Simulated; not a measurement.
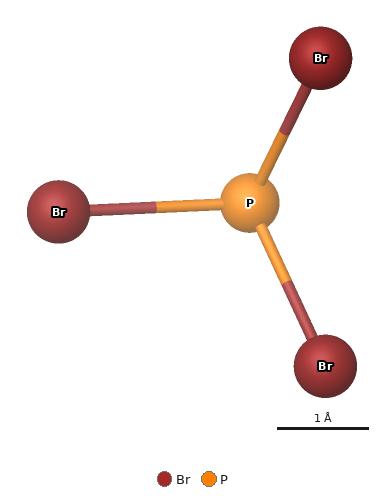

**Figure 1.** The input geometry (ball-and-stick view, seen at a tilt).

# Run report: PBr$_{3}$, single-point calculation

PBr$_{3}$, computed with RKS PBE0-d4/def2-TZVPD.

The geometry comes from this level: PBE0-D4/def2-TZVP.

### Input
```yaml
crystal:
  periodic: [false, false, false]
  atoms:
    - {symbol: Br, position_ang: [-0.186979, 0.461112, 1.938031]}
    - {symbol: P, position_ang: [-0.627932, -0.405188, -0.060876]}
    - {symbol: Br, position_ang: [1.282030, -1.446706, -0.516636]}
    - {symbol: Br, position_ang: [-0.467120, 1.390784, -1.360510]}
basis:
  gaussian: {orbitals: def2-TZVPD, fitting: {mean_field: cc-pVTZ-jkfit}}
hamiltonian: {xc: {name: PBE0}, dispersion: d4}
```

Hardware: 4 threads of Arm Neoverse V1, 23 GiB of memory available, shared host.

Command:
```bash
dft run in.yaml --threads 4 --pin off --events-out ev --progress --plain --max-ram 10444MiB
```

### The program's output
```
Functional definition: PBE0
  name "PBE0"
  cite "Adamo & Barone, J. Chem. Phys. 110, 6158 (1999) doi:10.1063/1.478522"
  cite "Perdew, Burke & Ernzerhof, Phys. Rev. Lett. 77, 3865 (1996) doi:10.1103/PhysRevLett.77.3865"
  parent pbe
  parameter a = 0.25
  parameter kappa = 0.804
  parameter beta = 0.06672455060314922
  exchange = (1 - a)*pbe_x(kappa = kappa, mu = beta*pi^2/3) + a*exact_x
  correlation = pbe_c(beta = beta)
742 factors; integrals over basis functions are off by at most 4.4e-1 eV
mean field evaluation 1: about -219401.9985 eV, gradient 1.3e1 eV
mean field evaluation 2: about -219401.5404 eV, gradient 1.8e1 eV
mean field evaluation 4: about -219402.3938 eV, gradient 3.3e-1 eV
mean field evaluation 8: about -219402.3971 eV, gradient 6.6e-3 eV
mean field -219402.39706929 eV, -8062.8893760105 hartree, gradient 6.1e-5 eV, S^2 0.000000; 0 other end points of the search recorded, 0 dependent functions left out
reference -219402.39711452 eV, -8062.8893776726 hartree; 60, 60 occupied and 154, 154 virtual orbitals, 742 factors
Total energy: -219402.58326169 eV, -8062.8962184547 hartree
```

### Summary

- outcome: converged
- total energy: −219402.5833 eV
- mean-field energy: −219402.3971 eV
- dispersion energy: −0.1861 eV
- SCF solution under orbital rotations: stable
- wall time: 3.5 s (CPU time 13 s)
- peak memory: 0.52 GiB
